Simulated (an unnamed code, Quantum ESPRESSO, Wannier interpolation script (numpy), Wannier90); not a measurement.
# Spin Hall response of ZnAg, part 2 of 2

Wanted: a Wannier model of ZnAg with spin–orbit coupling and its spin Hall conductivity.

Quantum ESPRESSO and Wannier90; PBE, plane waves, spinors with spin–orbit coupling; Wannier interpolation.

So far. Step 2 (SCF on spinors): The run, held to time reversal, converged; its Fermi energy lies at 16.97 eV on this program's zero.

## 7. Check of the interpolation

Level of this step: PBE plane-wave DFT on spinors with spin-orbit coupling, PseudoDojo norm-conserving fully relativistic potentials; Wannier interpolation (Wannier90).

Before any sum the model is held against the path.

The input, w.win:

```
(the same file with)
geninterp = true
```

The run is started by

```bash
> OMP_NUM_THREADS=1 postw90.x w > geninterp.out
```

The log of the run:

```text
[excerpt: banners, tables of k-points and intermediate centres left out]
                                    SYSTEM
                                    ------
                              Lattice Vectors (Ang)
                    a_1     2.487326  -1.436337   0.000000
                    a_2     2.487326   1.436337   0.000000
                    a_3    -0.029038   0.000000   4.417552
                   Unit Cell Volume:      31.56462  (Ang^3)
                        Reciprocal-Space Vectors (Ang^-1)
                    b_1     1.263040  -2.187226   0.008302
                    b_2     1.263040   2.187226   0.008302
                    b_3    -0.000000   0.000000   1.422323
 *----------------------------------------------------------------------------*
 |   Site       Fractional Coordinate          Cartesian Coordinate (Ang)     |
 +----------------------------------------------------------------------------+
 | zn   1   0.33332   0.33332   0.25000   |    1.65090   0.00000   1.10439    |
 | ag   1   0.66667   0.66667   0.75000   |    3.29470  -0.00000   3.31317    |
 *----------------------------------------------------------------------------*
 *-------------------------------- POSTW90 -----------------------------------*
 |  Number of Wannier Functions               :                36             |
 |  Number of electrons per state             :                 1             |
 |  Scissor shift applied to conduction bands :             0.000             |
 |  Number of valence bands                   :       not defined             |
 |  Fermi energy (eV)                         :             0.000             |
 |  Output verbosity (1=low, 5=high)          :                 1             |
 |  Timing Level (1=low, 5=high)              :                 1             |
[... cut ...]
 *------------------------Generic Band Interpolation--------------------------*
 |  Compute Properties at given k-points      :                 T             |
 |  Calculate band gradients                  :                 F             |
 |  Write data into a single file             :                 T             |
 *----------------------------------------------------------------------------*
 *---------------------------------- K-MESH ----------------------------------*
 +----------------------------------------------------------------------------+
 |                    Distance to Nearest-Neighbour Shells                    |
 |                    ------------------------------------                    |
 |          Shell             Distance (Ang^-1)          Multiplicity         |
 |          -----             -----------------          ------------         |
 +----------------------------------------------------------------------------+
 | The b-vectors are chosen automatically                                     |
 | The following shells are used:                       1,  2,  3,  4         |
 +----------------------------------------------------------------------------+
 |                        Shell   # Nearest-Neighbours                        |
 |                        -----   --------------------                        |
 |                          1               4                                 |
 |                          2               2                                 |
 |                          3               2                                 |
 |                          4               2                                 |
 +----------------------------------------------------------------------------+
 | Completeness relation is fully satisfied [Eq. (B1), PRB 56, 12847 (1997)]  |
 +----------------------------------------------------------------------------+
 |                  b_k Vectors (Ang^-1) and Weights (Ang^2)                  |
 |                  ----------------------------------------                  |
 |            No.         b_k(x)      b_k(y)      b_k(z)        w_b           |
 |            ---        --------------------------------     --------        |
 +----------------------------------------------------------------------------+
 |                           b_k Directions (Ang^-1)                          |
 |                           -----------------------                          |
 |            No.           x           y           z                         |
 |            ---        --------------------------------                     |
 +----------------------------------------------------------------------------+
 Reading restart information from file w.chk :
 written on   at 02:12:42 ... done
 *---------------------------------------------------------------------------*
 |                      Generic Band Interpolation routines                  |
 *---------------------------------------------------------------------------*
 |                                All done.                                  |
 *---------------------------------------------------------------------------*
 *===========================================================================*
 *===========================================================================*
 All done: postw90 exiting
```

Wannier model against the run's bands. The electronic bands at the labelled points (eV, zero at the Fermi level; # counts the bands kept):

| point | #11 | #12 | #13 | #14 | #15 | #16 | #17 | #18 |
| --- | --- | --- | --- | --- | --- | --- | --- | --- |
| Γ | -4.08 | -4.08 | -1.53 | -1.53 | 1.99 | 1.99 | 15.94 | 15.94 |
| C | 0.14 | 0.17 | 0.54 | 0.59 | 0.77 | 0.81 | 8.96 | 9.20 |
| C2 | 0.14 | 0.17 | 0.54 | 0.59 | 0.77 | 0.81 | 8.96 | 9.20 |
| Y2 | -2.59 | -2.59 | -0.56 | -0.56 | 5.68 | 5.68 | 6.03 | 6.03 |
| Γ | -4.08 | -4.08 | -1.53 | -1.53 | 1.99 | 1.99 | 15.94 | 15.94 |
| M2 | -1.69 | -1.69 | -0.47 | -0.47 | 0.98 | 0.98 | 3.69 | 3.69 |

The same for DFT:

| point | #11 | #12 | #13 | #14 | #15 | #16 | #17 | #18 |
| --- | --- | --- | --- | --- | --- | --- | --- | --- |
| Γ | -4.08 | -4.08 | -1.53 | -1.53 | 1.99 | 1.99 | 14.53 | 14.53 |
| C | 0.14 | 0.17 | 0.54 | 0.59 | 0.77 | 0.81 | 7.85 | 7.88 |
| C2 | 0.14 | 0.17 | 0.54 | 0.59 | 0.77 | 0.81 | 7.85 | 7.88 |
| Y2 | -2.59 | -2.59 | -0.56 | -0.56 | 5.20 | 5.20 | 5.57 | 5.57 |
| Γ | -4.08 | -4.08 | -1.53 | -1.53 | 1.99 | 1.99 | 14.53 | 14.53 |
| M2 | -1.71 | -1.71 | -0.41 | -0.41 | 1.03 | 1.03 | 3.19 | 3.19 |

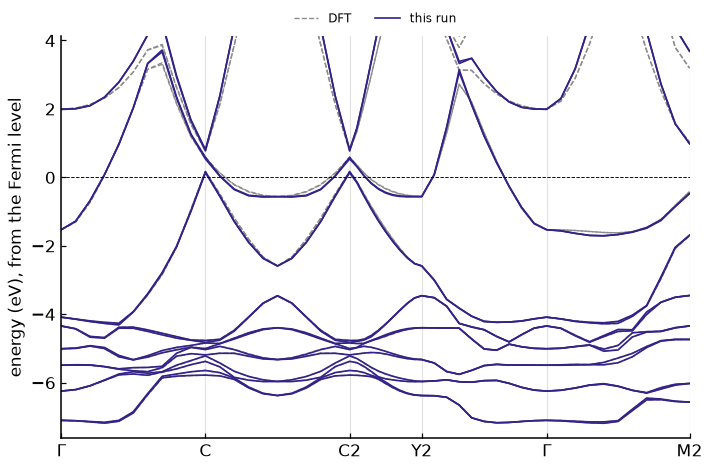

Electronic bands along the path; dashed: DFT.

Read from the output:

| Item | Value |
| --- | --- |
| miss along the path near the Fermi energy, r.m.s. | 0.0665 eV |
| miss along the path near the Fermi energy, largest | 0.1734 eV |

## 8. Interpolation on dense meshes

The spin Berry curvature peaks sharply where spin–orbit coupling splits states near the Fermi energy, so the sum is repeated on finer meshes, and a temperature smooths the occupation step.

A script takes Wannier90's subspace and gauge as they are, with no iterations of its own, and reads the exact spin matrices. Pairs of states closer than 0.02 eV are damped in the spin and orbital sums (the key broadening serves the optics alone). Meshes are rounded to multiples of the Wannier mesh, and the results are averaged over the point group, which imposes its zeros and equalities. 

The input, berry.in:

```
seed = w
model = wannier90
reduce_mesh = true
fermi_energy = 16.96671
temperature = 300
threads = 4
electrons = 23
meshes = 18 18 9  42 42 21  66 66 33
outer_window = 7.21 55.93
frozen_window = 7.21 19.97
broadening = 0.1
plane = -0.5 -0.0 -0.5  1 0 0  0 0 1
plane_points = 61
node_window = 0.2
node_mesh = 14
```

The run is started by

```bash
> python berry.py berry.in
```

The log of the run:

```text
Wannier interpolation of Berry-phase quantities

 bands 74, functions 36, k-points 108 (6 6 3), neighbours 10
 states in the outer window: 62 to 72; frozen: 24 to 26
 subspace: Omega_I = 22.6494 A^2 [...]; least singular value of the projections 2.32e-01; [...]; share on the trial orbitals 0.9643
 total spread 29.0391 A^2
   n      centre (A)                     spread (A^2)
   1    0.9349    0.0109    1.0033     1.0043
   2    0.9351    0.0107    1.0030     1.0041
   3    1.7329   -0.1605    1.6264     1.0069
   4    1.7293   -0.1542    1.6271     1.0056
   5    1.7404    0.0023    1.0656     0.4657
   6    1.7408    0.0022    1.0665     0.4653
[...]
sums are averaged over 4 operations of the point group (2 with time reversal)
 Fermi level of the model for 23 electrons at 300 K: 16.7329 eV (-234 meV from the typed one)
 model ready after 7 s

 anomalous Hall conductivity at the Fermi level (S/cm)
   mesh            T = 0: yz          zx          xy    |  T: yz          zx          xy       seconds   points summed
   18   18    9          0.0         0.0         0.0  |         0.0         0.0         0.0       2.1      2916
   42   42   21          0.0         0.0         0.0  |         0.0         0.0         0.0       7.2     10800
   66   66   33          0.0         0.0         0.0  |         0.0         0.0         0.0      26.1     39528
 mesh 18 18 9: spin Hall z:xy x:yz y:zx      24.4      26.4      -7.8; orbital    -456.8    -364.9     401.1; Nernst   0.000   0.000   0.000
 mesh 42 42 21: spin Hall z:xy x:yz y:zx     128.2      45.8      74.2; orbital    -581.9    -360.7    1084.6; Nernst   0.000   0.000   0.000
 mesh 66 66 33: spin Hall z:xy x:yz y:zx      58.5      26.1      -1.6; orbital    -472.6    -358.8     562.9; Nernst   0.000   0.000   0.000
 largest part removed by the averaging on the shifted mesh 18 18 9 (noise of model and mesh): ahc 69, shc 79, ohc 160

 at the Fermi level, T = 300 K: states below 23.000, density of states 0.596 /eV a cell
[...]
plasma energies xx yy zz (eV):    8.905    9.009    9.505
[...]
spin Hall conductivity ((hbar/e) S/cm); rows current, columns field
   x         0.0       -0.4        0.0
            24.6        0.0       26.1
             0.0       -1.5        0.0
   y        26.7        0.0      -39.0
             0.0       -3.2        0.0
            -1.6        0.0      -13.7
   z         0.0       58.5        0.0
           -61.7        0.0        8.5
             0.0       -3.3        0.0
 orbital (atom-centred) Hall conductivity ((hbar/e) S/cm); rows current, columns field
   x         0.0       -2.6        0.0
             1.8        0.0     -358.8
             0.0     -543.4        0.0
   y         1.1        0.0      358.0
             0.0       -4.3        0.0
           562.9        0.0       15.3
   z         0.0     -472.6        0.0
           455.9        0.0       -1.0
             0.0       14.2        0.0
 Berry curvature dipole D_ab:   0.0000   0.7455   0.0000  -0.6514   0.0000  -0.1712   0.0000  -0.3281   0.0000

[...]
curvature map on 61 x 61 points: largest |Omega| x y z (A^2)        7.1        5.8        8.8

 touching points of neighbouring bands within 0.2 eV: 4 found (2 s; the search isn't exhaustive)
    k (fractional)              lower band  E-EF (eV)  Chern number
  -0.1611   0.0041  -0.0006       23       0.148 line or unresolved
  -0.0039  -0.1614   0.0087       23       0.092 line or unresolved
  -0.3648   0.2664  -0.1605       21      -0.059 line or unresolved
  -0.2361   0.3774  -0.0960       23       0.066 line or unresolved

 done after 51 s
```

The job ended after 52 s (4 threads; peak memory 0.5 GiB; 2.8 min of CPU time).

The model misses the run's bands near the Fermi energy by more than 50 meV r.m.s. or 400 meV, so its sums are not taken as properties.

This step gave:

```yaml
least_singular_value_of_the_projections: 0.2316
miss_along_the_path_near_the_fermi_energy_r_m_s: 0.0665 eV
miss_along_the_path_near_the_fermi_energy_largest: 0.1734 eV
```

## 9. Spin Hall conductivity by postw90

postw90 gives one component by its own formula, as a check of size and sign.

The input, w.win:

```
(the same file with)
berry = true
berry_task = shc
shc_method = qiao
berry_kmesh = 24 24 12
shc_alpha = 2
shc_beta = 3
shc_gamma = 1
kubo_adpt_smr = false
kubo_smr_fixed_en_width = 0.02
fermi_energy_min = 15.9667
fermi_energy_max = 17.9667
fermi_energy_step = 0.1
```

The run is started by

```bash
> OMP_NUM_THREADS=1 mpirun -n 4 postw90.x w > shc.out
```

The log of the run:

```text
[excerpt: banners, tables of k-points and intermediate centres left out]
                                    SYSTEM
                                    ------
                              Lattice Vectors (Ang)
                    a_1     2.487326  -1.436337   0.000000
                    a_2     2.487326   1.436337   0.000000
                    a_3    -0.029038   0.000000   4.417552
                   Unit Cell Volume:      31.56462  (Ang^3)
                        Reciprocal-Space Vectors (Ang^-1)
                    b_1     1.263040  -2.187226   0.008302
                    b_2     1.263040   2.187226   0.008302
                    b_3    -0.000000   0.000000   1.422323
 *----------------------------------------------------------------------------*
 |   Site       Fractional Coordinate          Cartesian Coordinate (Ang)     |
 +----------------------------------------------------------------------------+
 | zn   1   0.33332   0.33332   0.25000   |    1.65090   0.00000   1.10439    |
 | ag   1   0.66667   0.66667   0.75000   |    3.29470  -0.00000   3.31317    |
 *----------------------------------------------------------------------------*
 *-------------------------------- POSTW90 -----------------------------------*
 |  Number of Wannier Functions               :                36             |
 |  Number of electrons per state             :                 1             |
 |  Scissor shift applied to conduction bands :             0.000             |
 |  Number of valence bands                   :       not defined             |
 |  Fermi energy     :      21 steps from   15.967 to   17.967 eV             |
 |  Output verbosity (1=low, 5=high)          :                 1             |
 |  Timing Level (1=low, 5=high)              :                 1             |
[... cut ...]
 +----------------------------------------------------------------------------+
 | Completeness relation is fully satisfied [Eq. (B1), PRB 56, 12847 (1997)]  |
 +----------------------------------------------------------------------------+
 |                  b_k Vectors (Ang^-1) and Weights (Ang^2)                  |
 |                  ----------------------------------------                  |
 |            No.         b_k(x)      b_k(y)      b_k(z)        w_b           |
 |            ---        --------------------------------     --------        |
 +----------------------------------------------------------------------------+
 |                           b_k Directions (Ang^-1)                          |
 |                           -----------------------                          |
 |            No.           x           y           z                         |
 |            ---        --------------------------------                     |
 +----------------------------------------------------------------------------+
 Reading restart information from file w.chk :
 written on   at 02:12:42 ... done
 Reading overlaps from w.mmn in get_AA_R
 Reading spin matrices from w.spn in get_SS_R : Created
 Reading spin matrices from w.spn in get_SHC_R : Created
 Reading overlaps from w.mmn in get_SHC_R
 Properties calculated in module  b e r r y
   * Spin Hall Conductivity
     Qiao's SHC (Phys.Rev.B 98.214402)
     Fermi energy scan
 Calculation started
   k-points       wall      diff
 Interpolation grid: 24 24 12
 Using fixed smearing
       fixed smearing width    0.020 eV
 Output data files related to Spin Hall conductivity:
   * w-shc-fermiscan.dat
 All done: postw90 exiting
```

Hardware: 4 MPI ranks.

T = 0 K, mesh [24, 24, 12]. Spin Hall conductivity, x:yz against shift of the Fermi energy, zero at the Fermi energy typed for the model:

| shift of the Fermi energy (eV) | spin Hall conductivity, x:yz ((hbar/e) S/cm) |
| --- | --- |
| -1.000 | 8.7 |
| -0.900 | -185 |
| -0.800 | 60.9 |
| -0.700 | 103 |
| -0.600 | 20.5 |
| -0.500 | 71.8 |
| -0.400 | -52 |
| -0.300 | 35.2 |
| -0.200 | 42.3 |
| -0.100 | 1038 |
| 0.000 | 38.5 |
| 0.100 | 154 |
| 0.200 | 26.4 |
| 0.300 | 38.1 |
| 0.400 | 34.4 |
| 0.500 | 34.1 |
| 0.600 | -19.7 |
| 0.700 | -69.6 |
| 0.800 | -42.7 |
| 0.900 | -22.3 |
| 1.000 | 37 |

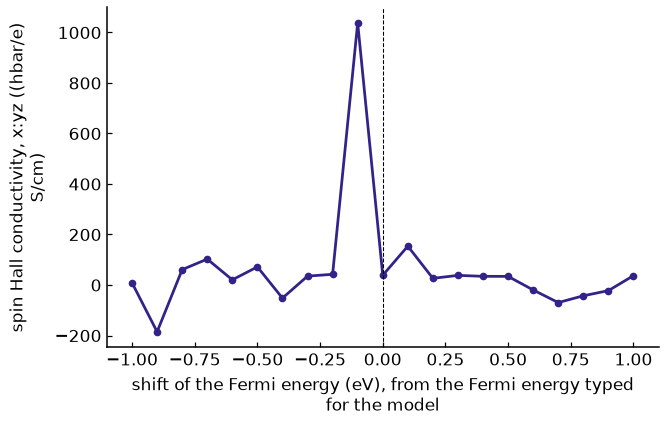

Spin Hall conductivity, x:yz against shift of the Fermi energy.

The scan is centred on the Fermi energy typed for the model. At zero temperature and on this coarse mesh it is a rough check.

## 10. Outcome

```yaml
hall_conductivities: none obtained
```

In words: No Hall value is taken from this chain: the model missed its limits, as told above.

[Logs and program files are shortened in this print: banners, set-up blocks, solver, clock and traceback lines can be left out without a mark of their own.]

[Logs are printed without paths, hosts, clocks, repeated set-up lines and the standing remarks that a program may print on its own settings, such as how far it seeks lower states.]

[Hosts, paths, dates, database ids (printed as entryN), source tags and the programs' standing remarks are cut or masked in the printed files.]

[Where a cell is said to come from a database of computed structures, the database is the Materials Project.]

[Lattice constants of own cells that a recipe calls measured were typed without a cited source.]

[This study's Quantum ESPRESSO runs used version 7.5.]
